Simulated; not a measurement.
# V_B in MgB2C2 (Pnnm), charge −2, part 2 of 2

How does the lattice of MgB2C2 (Pnnm) respond to V_B at charge −2, and which states lie at the filling edge? The model is a cell of 80 host atoms with 1 B taken out.

Plane-wave PAW DFT, PBEsol; relaxation and single points of a defect supercell at fixed charge in a uniform background.

So far: Starting point; Relaxing the atoms, PBEsol.

## Step 2: Relaxing the atoms, PBEsol (continued)

Level of this step: plane-wave PAW DFT, PBEsol; relaxation of all atoms of a defect supercell at fixed charge in a uniform background.

The steps of the relaxation:

| step | energy less that of the first step (eV) | largest force component (eV/Å) |
| --- | --- | --- |
| 1 | 0.0000 | 4.9472 |
| 2 | -5.0272 | 2.5333 |
| 3 | -6.8553 | 0.5954 |
| 4 | -6.9966 | 0.2763 |
| 5 | -7.0864 | 0.1093 |
| 6 | -7.1006 | 0.1243 |
| 7 | -7.1056 | 0.0605 |
| 8 | -7.1066 | 0.0290 |
| 9 | -7.1068 | 0.0082 |

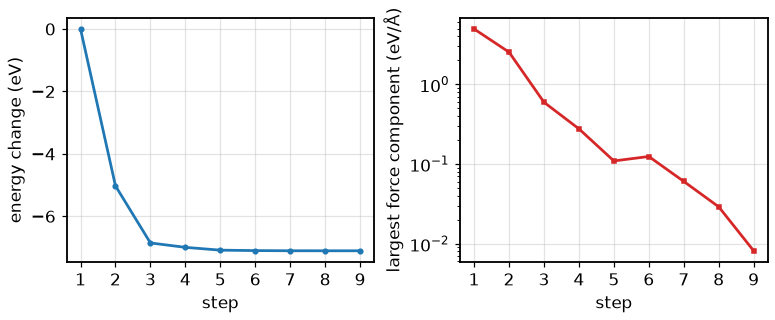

Energy and largest force along the relaxation.

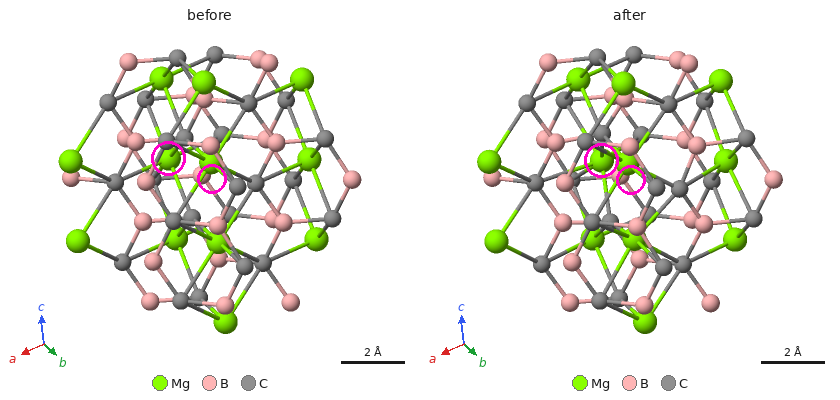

Before and after: the atoms that start within 5 Å of the centre. Mg44, which moves most, is ringed if it is among them. A ring with no atom in it marks the empty centre.

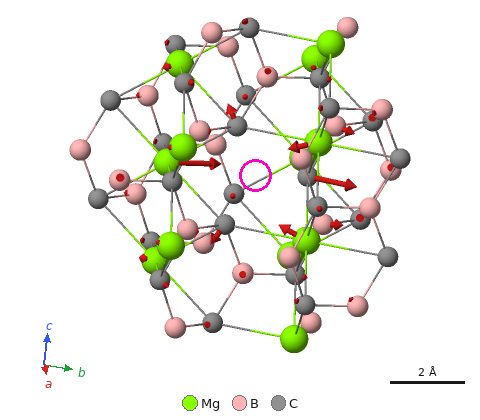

Displacements in the relaxation from the typed sites near the centre, exaggerated, the mean shift taken out; the longest in the cell stands for 0.49 Å. A ring marks the centre wherever it is empty.

The atoms that moved most (Å, from the sites as typed, ahead of the random displacement, the mean shift of all atoms taken out):

| atom | dx | dy | dz | length |
| --- | --- | --- | --- | --- |
| Mg44 | -0.473 | 0.109 | 0.000 | 0.485 |
| C58 | -0.232 | 0.410 | 0.000 | 0.472 |
| Mg42 | 0.138 | -0.146 | -0.078 | 0.216 |
| Mg22 | 0.135 | -0.144 | 0.077 | 0.212 |
| C53 | 0.063 | -0.051 | 0.149 | 0.169 |
| C34 | 0.063 | -0.049 | -0.148 | 0.168 |
| B27 | -0.065 | 0.124 | 0.023 | 0.142 |
| B47 | -0.065 | 0.124 | -0.022 | 0.142 |

The largest force component ends at 0.0082 eV/Å, within the tolerance of 0.02 eV/Å. The energy fell by 7.11 eV, counted from the randomly displaced start.

Neighbours of the ideal centre at the end:

| atom | distance (Å) |
| --- | --- |
| C34 | 1.742 |
| C53 | 1.762 |
| C58 | 1.918 |
| Mg44 | 2.020 |
| Mg22 | 2.244 |
| Mg42 | 2.254 |
| B28 | 2.686 |
| B48 | 2.698 |

## Step 3: Single point

Defect states can disperse in a cell of this size, so the energy is taken again at a 2×2×2 shifted mesh, on the relaxed structure. This run also reports how far each state near the gap is spread, and the spin density at the nuclei.

The sampling is now a 2×2×2 shifted mesh.

The input, qm2_M1.point/input.yaml:

```yaml
crystal:
  checkpoint: "../qm2_M1.relax.run"
  host: checkpoint
total_charge: -2
basis:
  ecutwfc: 420
  xc_grid: 2
hamiltonian:
  xc: pbesol
kpoints:
  mp_grid: { grid: [2, 2, 2], shift: [0.5, 0.5, 0.5] }
magnetization:
  spin_polarized: true
  initial_magnetization: 1
  spin_locking: { lock_magnetization: hard }
scf:
  occupations: { method: fermi_dirac, width: 0.01 }
  max_iter: 60
output:
  forces: true
  eigenvalues: true
  charged_corrections:
    epsilon: [10.49, 6.47, 9.37]
    static_epsilon: [15.98, 10.31, 13.23]
    defect_position: [0.423087, 0.806538, 0.5]
  eigenstates: { localisation: true }
  populations: true
  efg: {}
checkpoint:
  read: "../qm2_M1.relax.run"
  write: "../qm2_M1.point.run"
  compress: false
  write_wavefunctions: false
  write_every: 100000
```

Launch:

```sh
$ dft run input.yaml --threads 4 --pin off --max-ram 6594MiB --backend cpu --events-out ev --progress --plain --runs-dir out
```

Numbers of over 12 decimals in the logs are rounded to 6 here.

The log of the run:

```text
[...]
crystal.checkpoint: the structure is that of <dir>, a `relax` run, at its step 9: its result, under pbesol at a charge of -2 e; 79 atoms read, 0 with a starting moment; crystal.structure_sha256 for this input is
[...]
Crystal: 79 atoms, lattice volume = 732.606 Å³
Basis set: ecut = 420 eV, 14317 PW (Γ), exchange–correlation on 120×120×150 points (8 copies of the dense FFT grid, shifted against one another)
Bands: 271, of which v1, the nominal top of the filled ones, is band 192 counted from 1 (191 counted from 0)
Symmetry: 1 space group operations
[...]
k-points: 4 of 8 (time reversal used)
[...]
Stability of the state it starts from, as read at its close in the collinear treatment: not read negative (Ritz values of 1 − χ₀K, real part plus size of imaginary part, from 1.1 to 1.8, by its mixing steps under no symmetry); [...]
Starting moments: Σ|m| = 1 μB on 79 of 79 sites; this step starts from the density that it was given
[...]
iter 1 solved again at ethr=3.89e-5 eV; its pass at ethr=3.10e-3 eV (dr2=1.49e-1 eV) is discarded
[...]
SCF iter   9: F=-43208.409340 eV  HF=-43208.409340 eV  |F-HF|=2.06e-9  |Δ(HF+E_count)|=   2.58e-8  Δρ=7.53e-7 (↑5.92e-7 ↓7.53e-7)  dr2=1.30e-8  dr2_m=4.48e-10  M=1.000 μB ∫|m|=1.094 μB  ethr=2.61e-11  ⟨swp⟩=11.1  Hψ=10555  notcnv=0
SCF 1 converged in 9 iterations: F = -43208.409340 eV  dr2 = 1.30e-8
[...]
SCF converged after 9 iterations
[...]
Magnetization: 1.0000 μB (192.0000 up, 191.0000 down)
Absolute magnetization: 1.0960 μB (∫|ρ↑−ρ↓|, with the PAW one-centre terms)
[...]
Per-site moments (μB) at R_I (Å): [(0.001687, 0.941106), (0.000249097, 0.944930), (0.000967746, 0.950998), [... 76 left out ...]
Free energy (F): -43208.409340 eV
[...]
Internal energy: -43208.409322 eV  (E = F + TS)
E sigma→0 (E₀):  -43208.409331 eV
Entropy (-TS):   -0.000018 eV (-0.000 meV/atom)
Fermi energy:    8.999463 (↑ 9.063138, ↓ 8.999463) eV
[...]
--- Forces (eV/Å), atoms counted from 1 ---
  atom   1  Mg    -0.04536477    -0.01540406     0.00491215
  atom   2  Mg     0.02396807    -0.04900038     0.02437657
  [... 19 atoms left out ...]
  atom  22  Mg    -0.02562243    -0.11025895     0.08467055
  [... 4 atoms left out ...]
  atom  27  B     -0.04758338    -0.14630550     0.07779485
  atom  28  B      0.04589268    -0.11173235    -0.07087429
  [... 5 atoms left out ...]
  atom  34  C     -0.05211759     0.04678006     0.07381013
  [... 7 atoms left out ...]
  atom  42  Mg    -0.02825039    -0.10843246    -0.08401063
  [... 1 atom left out ...]
  atom  44  Mg    -0.08129744     0.13451110     0.00119098
  [... 2 atoms left out ...]
  atom  47  B     -0.04752246    -0.14634515    -0.07911182
  atom  48  B      0.04415579    -0.11177850     0.07072520
  [... 4 atoms left out ...]
  atom  53  C     -0.05023736     0.04738224    -0.07345300
  [... 4 atoms left out ...]
  atom  58  C      0.04136748     0.00928194    -0.00051134
  [... 21 atoms left out ...]
  max |Σ_I F_I| component: 4.52e-5 eV/Å
--- PAW observables at the nuclei: V_zz in 10²¹ V/m², potentials from the cell's mean, atoms counted from 1 ---
  [... 42 lines on atoms farther from the defect left out ...]
  atom  22  Mg V_zz =    -1.690649   η = 0.7508   by run symmetry: allowed
            electrostatic potential = -1102.285165 V   contact ρ = 7763.174236 e/Å³   contact ρ_s (e/Å³): all electrons +0.032308, valence +0.032475
  [... 8 lines on atoms farther from the defect left out ...]
  atom  27  B  V_zz =    +2.646874   η = 0.3478   by run symmetry: allowed
[...]
atom  28  B  V_zz =    +2.912851   η = 0.2845   by run symmetry: allowed
[...]
atom  34  C  V_zz =    +1.933537   η = 0.8883   by run symmetry: allowed
[...]
atom  42  Mg V_zz =    -1.687005   η = 0.7549   by run symmetry: allowed
[...]
atom  44  Mg V_zz =    +2.287761   η = 0.2139   by run symmetry: allowed
[...]
atom  47  B  V_zz =    +2.648262   η = 0.3473   by run symmetry: allowed
[...]
atom  48  B  V_zz =    +2.913299   η = 0.2837   by run symmetry: allowed
[...]
atom  53  C  V_zz =    +1.935357   η = 0.8755   by run symmetry: allowed
[...]
atom  58  C  V_zz =    +3.497518   η = 0.2828   by run symmetry: allowed
[...]
F Makov-Payne    = n/a  (the rows are of the electrons' constant alone; dft place-levels tells what screens the charge)
[...]
--- Band table (eV; the first three rows and the last of 8) ---
[...]
[... further k-points left out ...]
--- Löwdin populations: 79 sites ---
  site symbol       q [e]    m [muB]
     0     Mg      8.3169     0.0009
     1     Mg      8.3140     0.0001
  [... 19 atoms left out ...]
    21     Mg      8.3674     0.0016
  [... 4 atoms left out ...]
    26      B      3.2008     0.0014
    27      B      3.1711    -0.0028
  [... 5 atoms left out ...]
    33      C      4.8488     0.3605
  [... 7 atoms left out ...]
    41     Mg      8.3675     0.0016
  [... 1 atom left out ...]
    43     Mg      8.3878    -0.0091
  [... 2 atoms left out ...]
    46      B      3.2004     0.0015
    47      B      3.1710    -0.0027
  [... 4 atoms left out ...]
    52      C      4.8503     0.3583
  [... 4 atoms left out ...]
    57      C      4.8598     0.0100
  [... 21 atoms left out ...]
  spilling = 0.005485 (of n_electrons = 383.000000)
```

The job ended after 2.2 min (4 threads of Arm Neoverse V2, shared host; peak memory 4.1 GiB).

The column dr2 measures how far the density is from self-consistency, as an energy; F and HF (Harris–Foulkes) agree once it is small.

Under PBEsol at a 2×2×2 shifted mesh the largest force component on this structure is 0.28 eV/Å, so it isn't at rest in these settings.

States next to the filling edge at the first k-point, on the run's own zero (eigenstates.tsv). The participation number counts the atoms that a state is spread over, of 79; bands count from 0.

| spin | band | energy (eV) | occupation | participation | largest share on | share |
| --- | --- | --- | --- | --- | --- | --- |
| down | 185 | 7.109 | 1.00 | 42.6 | C53 | 0.06 |
| down | 186 | 7.314 | 1.00 | 32.6 | C58 | 0.12 |
| down | 187 | 7.378 | 1.00 | 34.5 | C35 | 0.05 |
| down | 188 | 7.500 | 1.00 | 32.7 | C57 | 0.08 |
| down | 189 | 7.716 | 1.00 | 28.6 | C58 | 0.13 |
| down | 190 | 8.485 | 1.00 | 13.7 | C58 | 0.22 |
| down | 191 | 9.085 | 0.00 | 14.2 | C34 | 0.17 |
| down | 192 | 9.358 | 0.00 | 50.4 | B9 | 0.05 |
| down | 193 | 9.624 | 0.00 | 48.3 | B70 | 0.07 |
| down | 194 | 9.671 | 0.00 | 44.7 | B6 | 0.06 |
| down | 195 | 9.829 | 0.00 | 46.3 | B12 | 0.06 |
| up | 186 | 7.270 | 1.00 | 42.2 | C58 | 0.06 |
| up | 187 | 7.352 | 1.00 | 40.1 | C58 | 0.06 |
| up | 188 | 7.414 | 1.00 | 38.8 | C57 | 0.06 |
| up | 189 | 7.692 | 1.00 | 28.3 | C58 | 0.14 |
| up | 190 | 8.342 | 1.00 | 11.9 | C58 | 0.26 |
| up | 191 | 8.649 | 1.00 | 9.7 | C53 | 0.22 |
| up | 192 | 9.338 | 0.00 | 53.7 | B11 | 0.04 |
| up | 193 | 9.585 | 0.00 | 52.0 | B70 | 0.05 |
| up | 194 | 9.661 | 0.00 | 42.5 | B31 | 0.05 |
| up | 195 | 9.781 | 0.00 | 57.8 | B66 | 0.04 |
| up | 196 | 9.841 | 0.00 | 46.5 | B12 | 0.07 |

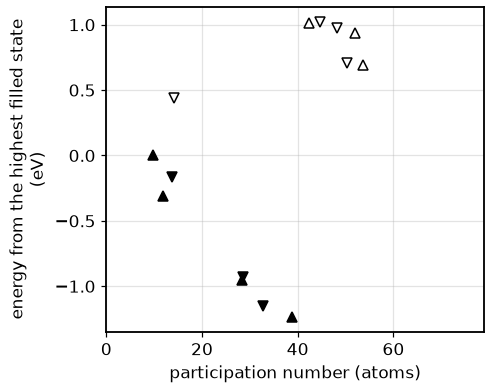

States next to the filling edge at the first k-point: energy against spread. Filled marks are occupied, open marks empty; triangles up and down are the spins.

Under PBEsol at the first k-point of a 2×2×2 shifted mesh, the highest filled state is spin up, spread over 10 of 79 atoms, and the lowest empty one, 0.44 eV above it, is spin down, spread over 14 of 79 atoms.

Löwdin populations of the atoms near the centre, and their excess over far atoms of the same element, which can also hold differences between inequivalent host sites (the log counts sites from 0):

| atom | distance from the centre (Å) | electrons | excess |
| --- | --- | --- | --- |
| C34 | 1.74 | 4.849 | 0.199 |
| C53 | 1.76 | 4.850 | 0.200 |
| C58 | 1.92 | 4.860 | 0.210 |
| Mg44 | 2.02 | 8.388 | 0.071 |
| Mg22 | 2.24 | 8.367 | 0.051 |
| Mg42 | 2.25 | 8.368 | 0.051 |
| B28 | 2.69 | 3.171 | 0.006 |
| B48 | 2.70 | 3.171 | 0.006 |

The largest moments in the atoms' spheres: C34 0.15, C53 0.14, C14 0.02, C73 0.02, C40 0.02, C79 0.02 μB.

Contact couplings A = (2/3) μ0 ge μB gN μN ρs / (2S h), for each element's most abundant magnetic isotope:

| atom | isotope | distance from the centre (Å) | contact spin density (e/Å³) | A (MHz) |
| --- | --- | --- | --- | --- |
| C34 | 13C | 1.74 | 0.448 | 74.6 |
| C53 | 13C | 1.76 | 0.445 | 74.2 |
| C40 | 13C | 4.17 | 0.112 | 18.7 |
| C79 | 13C | 4.18 | 0.111 | 18.5 |
| C14 | 13C | 4.23 | 0.0944 | 15.7 |
| C73 | 13C | 4.26 | 0.0939 | 15.6 |
| Mg44 | 25Mg | 2.02 | -0.171 | 6.9 |
| C78 | 13C | 3.21 | 0.0283 | 4.7 |
| C39 | 13C | 3.19 | 0.0283 | 4.7 |
| B9 | 11B | 5.52 | 0.0170 | 3.6 |

From the caveats of place-levels on the PBEsol run of this state at a 2×2×2 shifted mesh, each cut to its opening words:

- charge −2 (1 μB): how wide its charge is, is not read beside other atoms or cores, and a band state would take no correction
- charge −2 (1 μB): the host's ions (past the first shell or, of a walk that freed a part, those that it held) aren't shown at rest: they stand up to 0.494 Å off their sites, 3.67 [...]
- charge −2 (1 μB): its sublattices stand up to 0.0374 Å off the host's, which by the two runs' forces adds about +0.04 eV to its energy against the host's, and moves the band [...]
- charge −2 (1 μB): its displacements don't fall off away from the defect: farther atoms stand 0.022 Å off the host's places

## Step 4: Outcome

```yaml
charge: −2
total_moment: 1.00 μB, locked in the input
energy_gained_in_the_first_finished_relaxation_of_this_state_as_set_up: 7.11 eV, from the randomly displaced start
largest_displacement_from_the_ideal_sites: 0.49 Å
atoms_nearest_to_the_centre: C 1.74, C 1.76, C 1.92, Mg 2.02, Mg 2.24, Mg 2.25 Å
highest_filled_state_at_the_first_k_point: spin up, spread over 10 of 79 atoms
lowest_empty_state_at_the_first_k_point: 0.44 eV above it, spin down, spread over 14 of 79 atoms
```

What this shows: At charge −2 the cell relaxes by 7.11 eV from its start (a figure that depends in part on that start) in its first finished relaxation; after the last one (PBEsol) atoms stand up to 0.49 Å from the ideal sites; at the first k-point the highest filled state is spread over 10 of 79 atoms and the lowest empty one lies 0.44 eV above it. place-levels (PBEsol) holds charge −2 at 1 μB, and puts (−1/−2) at 1.74 eV (no change of the lowest state) and (−2/−3) at 0.98 eV (no change of the lowest state) above the valence top, with a gap of 1.27 eV. The energy fell by 7.107 eV from the randomly displaced start; against the sites as typed, Mg44 ends farthest off, by 0.49 Å, once the mean shift is taken out. Keep in mind: the images are only 8.5 Å apart; PBEsol makes the gap too small and tends to spread out bound carriers; force components of up to 0.28 eV/Å remain in a run at the final settings.

[Logs are printed without paths, hosts, clocks, repeated set-up lines and the standing remarks that a program may print on its own settings, such as how far it seeks lower states.]

[Hosts, paths, dates, database ids (printed as entryN), source tags and the programs' standing remarks are cut or masked in the printed files.]

[A defect's name tells the site on which it was built; relaxed atoms can leave that site.]

[For some hosts the program warned that the k-mesh of the response run may be too coarse for force constants and the static dielectric constant; such warnings are not shown here.]
